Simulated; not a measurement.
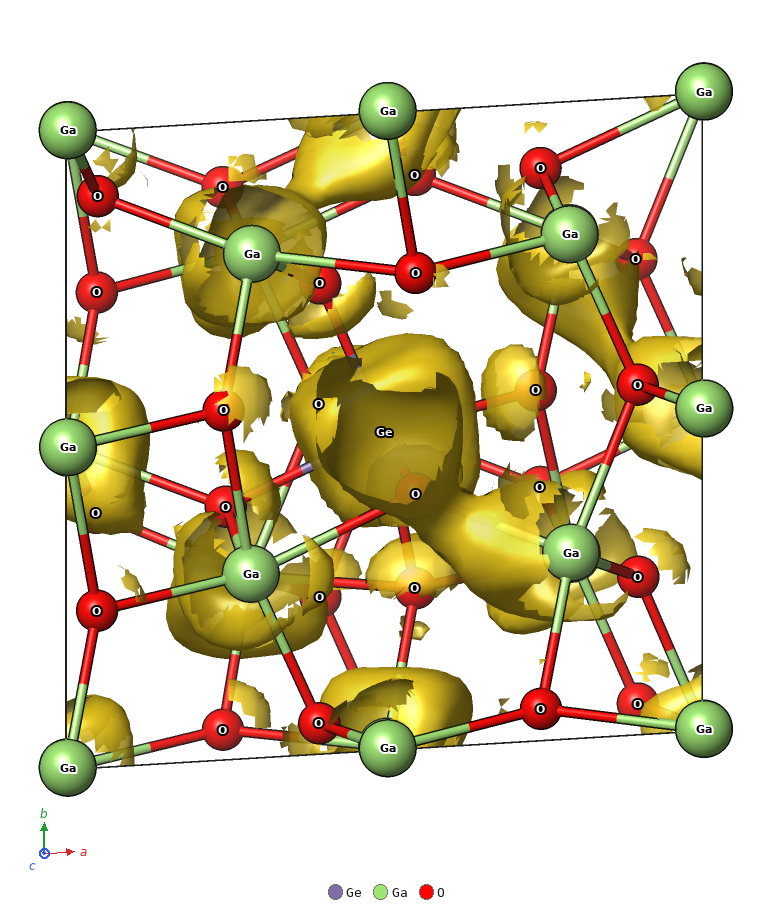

Ge on a gallium site in Ga2O3 (40-site supercell, charge +1 at the neutral defect's positions). Change of density from the neutral defect, for each electron removed, positive where density is lost: yellow surfaces at +0.005 and cyan ones at −0.005 1/Å³, in the supercell (defect at the centre) seen along the c axis (the regions close to the nuclei are left out). Cores are masked to 0.8 Å (Ge), 0.8 Å (Ga) and 0.6 Å (O).

Host space group R-3c; k mesh 3×3×3, Gaussian smearing of 0.05 eV; spin-polarised; the charge is compensated by a uniform background, with no correction for the cell's size. The host cell comes from a database of computed structures, not from a measurement. Periodic copies of the defect are only 7.3 Å apart, so its states may overlap. The defect started at one place with small seeded moments; other sites and spin states weren't tried.

Level of theory: DFT PBE, scalar-relativistic, plane waves, PAW.

Core electrons are frozen (PAW), so the fields are smoothed inside the atomic spheres.

Q: Does the defect hold the charge?

A: The map is the change of the whole density, so it holds the host's screening as well as the carrier: under 10 % of it stands above the even share that like atoms far from the site hold, and about 25 % lies on the seven atoms within 2.1 Å of the site, out of 40.
Shares are sums over atomic cells sized by the Bader volumes.
Neither charge state keeps a moment in this calculation; in the one with an odd electron count both spins share partly filled bands, which isn't shown to be the ground state.
The neutral cell has no gap at its Fermi level: its highest electrons sit in a partly filled band, so moments needn't be whole; PBE's narrow gaps, its spreading of carriers and the small cell can add to this.

Run times: 5.2 min (charged defect), 18 s (perfect supercell) and 5.6 min (neutral defect), on 4 threads of Intel(R) Xeon(R) Platinum 8259CL CPU @ 2.50GHz (Skylake/Cascade Lake), with other jobs on the host.
